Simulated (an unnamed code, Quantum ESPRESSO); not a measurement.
# Lattice dynamics of AlN (F-43m) in two programs, part 3 of 4

Aim: the phonon dispersion of AlN (F-43m), checked by a second program.

Quantum ESPRESSO 7.5; DFT PBE, scalar-relativistic, plane waves, GBRV ultrasoft pseudopotentials.

So far, highest frequency (cm⁻¹): step 7 (dispersion) 869. The relaxed cell has a = 4.406 Å (conventional setting).

## 10. Sum rules set otherwise: a sum rule for molecules or wires on a crystal

This rule also removes rotations, which suits wires and not a crystal; it is tried to see the harm.

dynmat.in reads:

```
&input
   fildyn = 'x.dyn1'
   asr = 'one-dim'
   fileig = 'dynmat.eig'
   lperm = .true.
/
```

The run is started by

```sh
$ dynmat.x -in dynmat.in > dynmat.out
```

Numbers of over 12 decimals in the logs are rounded to 6 here.

The log of the run:

```text
[banner, memory and clock lines left out]
Program DYNMAT v.7.5

     Reading Dynamical Matrix from file x.dyn1
     ...Force constants read
     ...epsilon and Z* read
asr rotation axis in 1D system=    3
     Acoustic Sum Rule: || Z*(ASR) - Z*(orig)|| =    3.614662E+00
     Acoustic Sum Rule: ||dyn(ASR) - dyn(orig)||=    5.650452E-01
     A direction for q was not specified:TO-LO splitting will be absent

     Polarizability (A^3 units)
     multiply by 0.451255 for Clausius-Mossotti correction
         6.206600   -0.000000   -0.000000
        -0.000000    6.206600    0.000000
        -0.000000   -0.000000    6.206600

     IR activities are in (D/A)^2/amu units

# mode   [cm-1]    [THz]      IR
    1     -0.00   -0.0000    0.0000
    2     -0.00   -0.0000    0.0000
    3      0.00    0.0000    0.0000
    4      0.00    0.0000    0.0000
    5    636.27   19.0749   16.3465
    6    636.27   19.0749   16.3465

Electronic dielectric permittivity tensor (relative, adimensional)
         4.648126   -0.000000   -0.000000
        -0.000000    4.648126    0.000000
        -0.000000   -0.000000    4.648126

 ... with zone-center polar mode contributions
         6.662176   -2.014051   -0.000000
        -2.014051    6.662176    0.000000
        -0.000000    0.000000    8.676227
```

The program raised no error, yet the settings are not those of a careful run.

The fault: a sum rule for molecules or wires on a crystal; 1 optical mode is projected out to zero frequency, as if it were a rotation, and the static dielectric tensor is spoilt.

For a crystal the rule has to be 'simple' or 'crystal'.

Zone-centre frequencies as printed; negative means imaginary. Modes:

```csv
mode,frequency (cm⁻¹)
1,0
2,0
3,0
4,0
5,636.3
6,636.3
```

## 11. The LO-TO splitting (1 0 0)

A longitudinal polar mode sets up a macroscopic field that stiffens it; the term hangs on the direction from which q goes to zero.

dynmat.in reads:

```
&input
   fildyn = 'x.dyn1'
   asr = 'simple'
   fileig = 'dynmat.eig'
   q(1) = 1.0
   q(2) = 0.0
   q(3) = 0.0
/
```

The run is started by

```sh
$ dynmat.x -in dynmat.in > dynmat.out
```

The log of the run:

```text
[banner, memory and clock lines left out]
Program DYNMAT v.7.5

     Reading Dynamical Matrix from file x.dyn1
     ...Force constants read
     ...epsilon and Z* read

     Polarizability (A^3 units)
     multiply by 0.451255 for Clausius-Mossotti correction
         6.206600   -0.000000   -0.000000
        -0.000000    6.206600    0.000000
        -0.000000   -0.000000    6.206600

     IR activities are in (D/A)^2/amu units

# mode   [cm-1]    [THz]      IR
    1     -0.00   -0.0000    0.0000
    2      0.00    0.0000    0.0000
    3      0.00    0.0000    0.0000
    4    636.30   19.0758   16.3465
    5    636.30   19.0758   16.3465
    6    869.32   26.0615   16.3465
```

This step gave:

```
highest mode moved by the LO-TO term : 869.3 cm⁻¹
```

Zone-centre frequencies as printed; negative means imaginary. Modes:

```csv
mode,frequency (cm⁻¹)
1,0
2,0
3,0
4,636.3
5,636.3
6,869.3
```

The field moves one mode, from 636 to 869 cm⁻¹; the others stay.

## 12. The dispersion under another sum rule (asr no)

The sum rule corrects the force constants themselves, so it can shift branches at any wavevector, low ones most.

matdyn.in reads:

```
&input
   asr = 'no'
   flfrc = 'x.fc'
   flfrq = 'x.freq'
   flvec = 'x.modes'
   q_in_band_form = .true.
   q_in_cryst_coord = .true.
/
8
  0.0000000   0.0000000   0.0000000   8  ! GAMMA
 -0.0000000   0.5000000   0.5000000   8  ! X
 -0.0000000   0.6250000   0.3750000   1  ! U
 -0.3750000   0.3750000   0.0000000   8  ! K
  0.0000000   0.0000000   0.0000000   8  ! GAMMA
 -0.0000000   0.5000000   0.0000000   8  ! L
 -0.2500000   0.5000000   0.2500000   8  ! W
 -0.0000000   0.5000000   0.5000000   1  ! X
```

The run is started by

```sh
$ matdyn.x -in matdyn.in > matdyn.out
```

The log of the run:

```text
[banner, memory and clock lines left out]
Program MATDYN v.7.5

 mass for atomic type   1 not given; uses mass from file x.fc
 mass for atomic type   2 not given; uses mass from file x.fc
```

Read from the output:

```
lowest frequency on the path : -5.990 cm⁻¹
```

Matdyn.x, sum rule no. Phonon branches along the path, in cm⁻¹:

```csv
point,branch 1,branch 2,branch 3,branch 4,branch 5,branch 6
Γ,-6,-6,-6,636,636,869
X,331,331,574,641,641,696
U,309,406,518,633,650,704
jump to K,309,406,518,633,650,704
Γ,-6,-6,-6,636,636,869
L,225,225,564,627,627,710
W,362,408,496,639,646,699
X,331,331,574,641,641,696
```

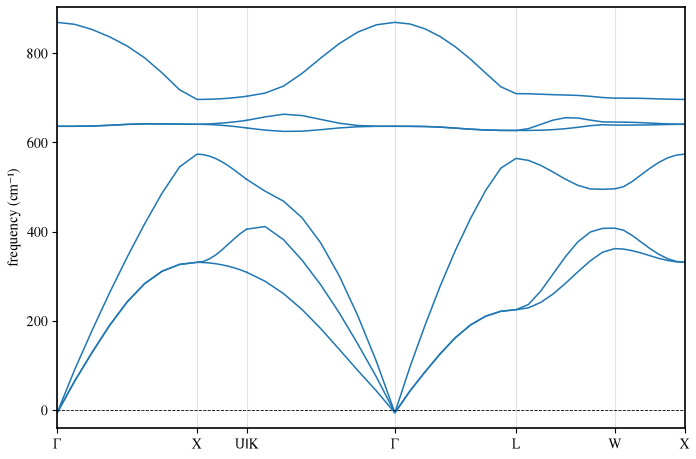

Phonon branches along the path.

At the labelled points the branches move by no more than 6.1 cm⁻¹.

## 13. A changed mass

Force constants don't depend on the masses, so an isotope effect costs no new response.

matdyn.in reads:

```
&input
   asr = 'crystal'
   flfrc = 'x.fc'
   flfrq = 'x.freq'
   flvec = 'x.modes'
   q_in_band_form = .true.
   q_in_cryst_coord = .true.
   amass(1) = 26.982
   amass(2) = 28.014
/
8
  0.0000000   0.0000000   0.0000000   8  ! GAMMA
 -0.0000000   0.5000000   0.5000000   8  ! X
 -0.0000000   0.6250000   0.3750000   1  ! U
 -0.3750000   0.3750000   0.0000000   8  ! K
  0.0000000   0.0000000   0.0000000   8  ! GAMMA
 -0.0000000   0.5000000   0.0000000   8  ! L
 -0.2500000   0.5000000   0.2500000   8  ! W
 -0.0000000   0.5000000   0.5000000   1  ! X
```

The run is started by

```sh
$ matdyn.x -in matdyn.in > matdyn.out
```

The log of the run:

```text
[banner, memory and clock lines left out]
Program MATDYN v.7.5

 Norm of the difference between old and new effective charges:    6.382e-17

 Norm of the difference between old and new force-constants:   1.71145e-05
```

Numbers from this step:

* lowest frequency on the path: 0 cm⁻¹

Matdyn.x, sum rule crystal. Phonon branches along the path, in cm⁻¹:

```csv
point,branch 1,branch 2,branch 3,branch 4,branch 5,branch 6
Γ,0,0,0,521,521,712
X,297,297,492,505,505,574
U,275,377,459,504,506,548
jump to K,275,377,459,504,506,548
Γ,0,0,0,521,521,712
L,196,196,501,509,509,565
W,339,360,452,496,518,529
X,297,297,492,505,505,574
```

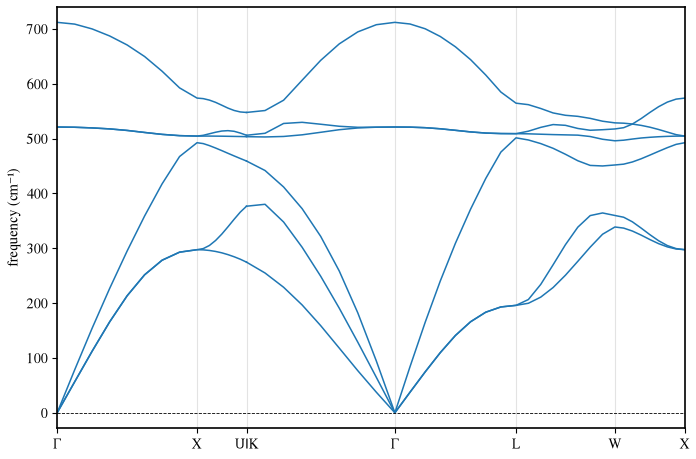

Phonon branches along the path.

The top of the path falls from 869 to 712 cm⁻¹, a ratio of 0.82; a mode of that atom alone would give 0.71.

## 14. Cross-check with the unnamed code

The same cell goes through another code, with its own cutoff. It uses its own PAW datasets, so the potentials differ. Its k mesh is centred on Γ.

This step: DFT PBE, scalar-relativistic, plane waves, PAW (unnamed code).

input.yaml reads:

```yaml
crystal:
  lattice:
    - [-2.202865404, 0.0, 2.202865404]
    - [0.0, 2.202865404, 2.202865404]
    - [-2.202865404, 2.202865404, 0.0]
  atoms:
    - { symbol: Al, position: [0.0, 0.0, 0.0] }
    - { symbol: "N", position: [0.75, 0.75, 0.75] }
kpoints:
  mp_grid: { grid: [8, 8, 8] }
hamiltonian:
  xc: pbe
scf:
  occupations: { method: fixed }
output:
  eigenvalues: true
phonons:
  method: dfpt
  dielectric: true
  rigid_motions: translations
  qmesh: [4, 4, 4]
  temperatures: { t_max: 1000, t_step: 50 }
  qpath:
    path:
      - [[0.0, 0.0, 0.0], [0.0, 0.5, 0.5], [0.0, 0.625, 0.375]]
      - [[-0.375, 0.375, 0.0], [0.0, 0.0, 0.0], [0.0, 0.5, 0.0], [-0.25, 0.5, 0.25], [0.0, 0.5, 0.5]]
    npoints: 12
```

The run is started by

```sh
$ dft run input.yaml --threads 2 --pin off --max-ram 4096MiB --backend cpu --events-out ev --progress --plain --runs-dir out
```

The log of the run:

```text
Warning: phonons: the dynamical matrix that this run interpolates holds no multipole term above the dipole-dipole one, and a site of this crystal is no centre of inversion, so its interpolated transverse optical and acoustic branches and sound speeds can stay off near Gamma, and the density of states and the thermodynamics with them. What a run solves at a wave vector of phonons.qpoints, Gamma apart, where the deck admits one, is free of this, and under fd what a larger phonons.supercell samples
Engine: dft, x86_64-unknown-linux-gnu
Pseudopotentials: kind: paw
Pseudopotential: Al, paw, valence charge 3, recommended cutoff 420 eV (normal), Al.paw
Pseudopotential: N, paw, valence charge 5, recommended cutoff 420 eV (normal), N.paw
Functional definition: PBE
  parameter kappa = 0.804
  parameter beta = 0.066725
  exchange = pbe_x(kappa = kappa, mu = beta*pi^2/3)
  correlation = pbe_c(beta = beta)
Crystal: 2 atoms, lattice volume = 21.379 Å³
Basis set: ecut = 420 eV, 411 PW (Γ), exchange–correlation on 48×48×48 points (8 copies of the dense FFT grid, shifted against one another)
Bands: 8, of which v1, the nominal top of the filled ones, is band 4 counted from 1 (3 counted from 0)
Symmetry: 24 space group operations
k-points: 95 of 512 (irreducible under 4 space group operations, time reversal used)
Non-local potential: Al, projectors of the file, l = 0: 2, l = 1: 2, l = 2: 1
Non-local potential: N, projectors of the file, l = 0: 2, l = 1: 2, l = 2: 1
PAW form: soft (Blöchl's): semilocal exchange-correlation on the pseudo side does not see the compensation charge
PAW one-centre angular grid: Al, 110 points (default); XC on 64 Gauss nodes
PAW one-centre angular grid: N, 110 points (default); XC on 64 Gauss nodes
Initial density: superposition of atomic densities (neutral atoms: chi_scale 0, normalization atom), corrected by the library's trained network
Initial wavefunctions: pseudopotential atomic-orbital guess
Functional: x = pbe(κ = 0.804, μ = 0.219515), c = pbe(β = 0.066725)
SCF iter   1: F=—  HF=-924.210834 eV  |F-HF|=—  |Δ(HF+E_count)|=         —  Δρ=6.97e-4  dr2=3.55e-5  ethr=1.77e-3  ⟨swp⟩=4.7  Hψ=5023  notcnv=0  defer=33
preconditioner: auto → none  [insulator: Δε(μ)=3.313 eV  Ē_g=15.155 eV  n_scr=0 (ndim 8)  ℏωp=22.7 eV  f_vac=0.000  ε∞_Penn≈3.2]
SCF iter   2: F=—  HF=-924.210928 eV  |F-HF|=—  |Δ(HF+E_count)|=   9.41e-5  Δρ=3.33e-4  dr2=8.03e-6  ethr=4.44e-7  ⟨swp⟩=2.0  Hψ=2086  notcnv=0  defer=188
SCF iter   3: F=—  HF=-924.210963 eV  |F-HF|=—  |Δ(HF+E_count)|=   3.57e-5  Δρ=1.64e-4  dr2=4.13e-6  ethr=1.00e-7  ⟨swp⟩=2.0  Hψ=1140  notcnv=0  defer=26
SCF iter   4: F=—  HF=-924.210964 eV  |F-HF|=—  |Δ(HF+E_count)|=   3.07e-7  Δρ=1.72e-5  dr2=1.92e-8  ethr=5.16e-8  ⟨swp⟩=2.6  Hψ=1107  notcnv=0
SCF iter   5: F=—  HF=-924.210963 eV  |F-HF|=—  |Δ(HF+E_count)|=   4.06e-7  Δρ=3.20e-6  dr2=8.73e-10  ethr=2.40e-10  ⟨swp⟩=2.2  Hψ=1089  notcnv=0
SCF iter   6: F=-924.210963 eV  HF=-924.210963 eV  |F-HF|=1.53e-11  |Δ(HF+E_count)|=   1.91e-9  Δρ=2.88e-7  dr2=6.56e-12  ethr=1.25e-12  ⟨swp⟩=6.8  Hψ=3839  notcnv=0
SCF 1 converged in 6 iterations: F = -924.210963 eV  dr2 = 6.56e-12
  greatest PAW one-centre occupation: 0.787 electrons in one spin orbital (limit 2), on the N atom at site 1 (counted from 0), in its partial waves of l = 0
DFPT response loops at Γ: preconditioner auto → none (the input reference at scf.mixing.eps_inf says where Resta's filter doesn't serve); β = 0.50; Broyden in place of MSR1
── the response to a field inside a basis, on 8×8×8 k-points: an SCF that follows is theirs, and a resumed run solves both again ──
Bands: 5, of which v1, the nominal top of the filled ones, is band 4 counted from 1 (3 counted from 0)
k-points: 60 of 512 (irreducible under 6 space group operations, time reversal used)
Initial density: handed on by an earlier stage of this run
Initial wavefunctions: pseudopotential atomic-orbital guess (no wavefunctions were taken with the density)
Eigensolver: Dense (60 Hₖ)
SCF iter   1: F=—  HF=-924.213905 eV  |F-HF|=—  |Δ(HF+E_count)|=         —  Δρ=4.72e-4  dr2=6.06e-6  ethr=1.00e-1
preconditioner: auto → none  [insulator: Δε(μ)=3.564 eV  Ē_g=11.237 eV  n_scr=0 (ndim 8)  ℏωp=22.7 eV  f_vac=0.000  ε∞_Penn≈5.1]
SCF iter   2: F=—  HF=-924.213917 eV  |F-HF|=—  |Δ(HF+E_count)|=   1.19e-5  Δρ=2.30e-4  dr2=1.78e-6  ethr=7.57e-8
SCF iter   3: F=—  HF=-924.213921 eV  |F-HF|=—  |Δ(HF+E_count)|=   4.58e-6  Δρ=8.20e-5  dr2=8.84e-7  ethr=2.22e-8
SCF iter   4: F=-924.213921 eV  HF=-924.213921 eV  |F-HF|=4.73e-9  |Δ(HF+E_count)|=   3.91e-8  Δρ=8.07e-6  dr2=3.67e-9  ethr=1.11e-8
SCF 1 converged in 4 iterations: F = -924.213921 eV  dr2 = 3.67e-9
DFPT response loops at Γ: mixed as the last ones told, above
NSCF: frozen V_eff on 29 k-points
NSCF: frozen V_eff on 576 k-points
DFPT response loops at q = (0, 0, 0.25) (fractional): mixed as the last ones told, above
NSCF: frozen V_eff on 300 k-points
DFPT response loops at q = (0, 0, -0.5) (fractional): mixed as the last ones told, above
NSCF: frozen V_eff on 328 k-points
DFPT response loops at q = (0, 0.25, 0.25) (fractional): mixed as the last ones told, above
NSCF: frozen V_eff on 1024 k-points
DFPT response loops at q = (0, 0.25, -0.5) (fractional): mixed as the last ones told, above
NSCF: frozen V_eff on 576 k-points
DFPT response loops at q = (0, 0.25, -0.25) (fractional): mixed as the last ones told, above
NSCF: frozen V_eff on 190 k-points
DFPT response loops at q = (0, -0.5, -0.5) (fractional): mixed as the last ones told, above
NSCF: frozen V_eff on 328 k-points
DFPT response loops at q = (0.25, -0.5, -0.25) (fractional): mixed as the last ones told, above
SCF converged after 6 iterations
Free energy (F): -924.210963 eV
Harris-Foulkes:  -924.210963 eV  (|F-HF|=1.53e-11)
Internal energy: -924.210963 eV  (E = F + TS)
E sigma→0 (E₀):  -924.210963 eV
Fermi energy:    6.704061 eV
--- Per-component energies (eV) ---
  E_band       = 13.622378
  E_kinetic    = 158.373074
  E_local      = -225.159732  (includes V_loc(G=0)·N_el)
  E_nonlocal   = 55.287442
  E_hartree    = 77.894398
  E_xc         = -101.521228
  E_vxc        = -107.550694  (∫ρ·V_xc dr)
  E_paw        = -595.022448  (= ΣΔE_a)
  E_vpaw       = -23.116614  (= ΣTr[D̂ρ^β])
  E_aug_tail   = 0.000097  (compensation charges beyond the density's cutoff)
  E_ewald      = -294.062566
  E_smearing   = -0.000000  (= −TS)
  E_closure    = -0.000000  (closes the sum)
  Σ components = -924.210963   (vs F -924.210963, Δ=0.00e0)
--- Band table (eV; the first three rows and the last of 95) ---
  k-point 0: bands = ["-8.1168", "6.7041", "6.7041", "6.7041", "10.6645", "19.0317", "19.0317", "19.0317"]
  k-point 1: bands = ["-7.8969", "5.5283", "6.6263", "6.6263", "11.6166", "18.4586", "19.1989", "19.1989"]
  k-point 2: bands = ["-7.2951", "3.4866", "6.4512", "6.4512", "12.9378", "17.4524", "18.8244", "18.8244"]
  k-point 94: bands = ["-5.5382", "1.8861", "4.9627", "4.9627", "10.0151", "15.1690", "20.3148", "22.1029"]
--- Phonons (Γ-DFPT): 2 representative perturbations + reference, on 95 of 512 k-points (Σ response iterations 6) ---
  k mesh reduced under 4 symmetry operations, with k and −k counted as one. Each operation leaves every solved perturbation unchanged. A smaller set is not considered because the run solves the response to a homogeneous field
  ASR residual: 5.970e-5 → 0.000e0 eV/Å²; symmetrization residual: 6.403e-8 eV/Å²
  ASR residual per site (eV/Å²): 3.77e-5 5.97e-5
  Γ frequencies (cm⁻¹): 0.00 0.00 0.00 633.07 633.07 633.07
  ε∞ (high-frequency dielectric tensor):
        4.628337     0.000000     0.000000
        0.000000     4.628337     0.000000
        0.000000     0.000000     4.628337
  ε⁰ (static dielectric tensor: ions relaxed, cell fixed):
        8.676925     0.000000     0.000000
        0.000000     8.676925     0.000000
        0.000000     0.000000     8.676925
  ε⁰ − ε∞ (ionic part):
        4.048589    -0.000000     0.000000
       -0.000000     4.048589     0.000000
        0.000000     0.000000     4.048589
  softest optical mode at Γ: 633.07 cm⁻¹; the repairs (sum rule, projections) moved no ω² at Γ by more than (1.08 cm⁻¹)²
  Born effective charges Z* (e; rows j = field, columns β = displacement):
    site 0:
         2.54955   -0.00000    0.00000
        -0.00000    2.54955   -0.00000
         0.00000    0.00000    2.54955
    site 1:
        -2.54955    0.00000   -0.00000
         0.00000   -2.54955    0.00000
        -0.00000   -0.00000   -2.54955
  Z* charge neutrality: 8.277e-4 e pre-enforcement
  solved inside a basis spanned on kpoints, on 8×8×8 k-points, its susceptibility summed on 12×12×12: ε∞ is read to err by 1.2e-2, Z* by 9.0e-3 e (field_mesh: kpoints solves on kpoints); Z* is corrected for what the basis lacks
  optical modes at Γ without the LO–TO term, one row a degenerate level:
      ω (cm⁻¹)  modes    IR ((D/Å)²/amu)
        633.07      3            48.7932
  optical modes at Γ + LO–TO along q̂ = [1.0000, 0.0000, 0.0000]:
      ω (cm⁻¹)  modes    IR ((D/Å)²/amu)
        633.07      2            32.5288
        866.80      1            16.2644
  optical modes at Γ + LO–TO along q̂ = [0.0000, 1.0000, 0.0000]:
      ω (cm⁻¹)  modes    IR ((D/Å)²/amu)
        633.07      2            32.5288
        866.80      1            16.2644
  optical modes at Γ + LO–TO along q̂ = [0.0000, 0.0000, 1.0000]:
      ω (cm⁻¹)  modes    IR ((D/Å)²/amu)
        633.07      2            32.5288
        866.80      1            16.2644
--- Phonons (arbitrary-q DFPT): 8 irreducible q on the 4×4×4 mesh ---
  q = [0.0000, 0.0000, 0.0000] (star 1, of the zone-centre solve; hermiticity 9.42e-9, symmetrization 3.66e-15): 0.00 0.00 0.00 633.07 633.07 633.07
  q = [0.0000, 0.0000, 0.2500] (star 8, 2 solved perturbations on 288 of 512 k-point pairs; hermiticity 4.56e-8, symmetrization 1.07e-14): 162.71 162.71 357.28 628.67 628.67 811.51
  q = [0.0000, 0.0000, -0.5000] (star 4, 2 solved perturbations on 150 of 512 k-point pairs; hermiticity 5.53e-8, symmetrization 1.08e-14): 225.49 225.49 562.87 622.90 622.90 706.35
  q = [0.0000, 0.2500, 0.2500] (star 6, 4 solved perturbations in 528 linear systems a pass and spin channel, the states on 164 of 512 k-point pairs; hermiticity 3.35e-8, symmetrization 4.22e-15): 242.51 242.51 341.61 636.93 636.93 813.55
  q = [0.0000, 0.2500, -0.5000] (star 24, 4 solved perturbations in 1600 linear systems a pass and spin channel, the states on 512 of 512 k-point pairs; hermiticity 2.89e-8, symmetrization 1.11e-14): 290.13 354.54 493.97 629.78 652.81 716.67
  q = [0.0000, 0.2500, -0.2500] (star 12, 4 solved perturbations in 904 linear systems a pass and spin channel, the states on 288 of 512 k-point pairs; hermiticity 9.43e-8, symmetrization 9.33e-15): 238.44 351.94 444.31 620.72 658.54 741.36
  q = [0.0000, -0.5000, -0.5000] (star 3, 4 solved perturbations in 308 linear systems a pass and spin channel, the states on 95 of 512 k-point pairs; hermiticity 3.99e-8, symmetrization 6.08e-15): 331.65 331.65 572.78 636.49 636.49 693.17
  q = [0.2500, -0.5000, -0.2500] (star 6, 4 solved perturbations in 502 linear systems a pass and spin channel, the states on 164 of 512 k-point pairs; hermiticity 2.87e-8, symmetrization 2.68e-15): 361.91 408.11 494.66 636.00 641.34 695.14
  sum rule: each row above includes the acoustic sum rule's correction from the zone centre's row sums; it moved no ω² by more than (1.08 cm⁻¹)²
  mesh force constants: q→R imaginary residual 3.42e-18; ASR residual 5.970e-5 → 0.000e0 eV/Å²; symmetrization residual 1.066e-14 eV/Å²
  interpolated dispersion: 75 rows × 6 modes
  density of states and harmonic sums: on the 24×24×24 q-mesh, interpolated from the force constants of a 4×4×4 supercell (with the dipole–dipole term)
  largest difference from the sums on the solved wave vectors: F 7.45e-3 eV, S 1.15e-5 and C_V 3.95e-6 eV/K
  zero-point energy: 0.188663 eV/cell   skipped modes (ω ≤ 0): 3   left out of the sums: 3.62e-5 of the cell's modes: C_V's classical limit lies that fraction below 3 k_B per atom; for a crystal, a wire or a layer, F and S can be off by more, and a phonons.interpolated_qmesh denser along its periods is the remedy for the sampling
```

Run time: 26 s. Hardware: 2 threads; peak memory 0.6 GiB; 51 s of CPU time.

This step gave:

- gap on the k-mesh: 3.311 eV
- sum-rule residual before enforcement: 5.97e-5 eV/Å²
- miss of the charge sum rule: 8.28e-4 e
- estimated error of the dielectric tensor: 0.01223
- estimated error of the Born charges: 0.008992 e
- mean frequency: 507.2 cm⁻¹
- Debye temperature (second moment): 1004 K
- logarithmic mean frequency: 465.2 cm⁻¹
- highest optical zone-centre mode (no LO-TO term): 633.1 cm⁻¹
- lowest optical zone-centre mode: 633.1 cm⁻¹
- mean high-frequency dielectric constant: 4.628
- largest Born charge in size (third of the trace): 2.550 e
- mean static dielectric constant: 8.677
- highest mode moved by the LO-TO term: 866.8 cm⁻¹

(Part 3 of 4 ends here.)

[Host names and launcher messages were left out of these logs when they were recorded.]

[Logs are printed without paths, hosts, clocks, repeated set-up lines and the standing remarks that a program may print on its own settings, such as how far it seeks lower states.]

[Hosts, paths, dates, database ids (printed as entryN), source tags and the programs' standing remarks are cut or masked in the printed files.]
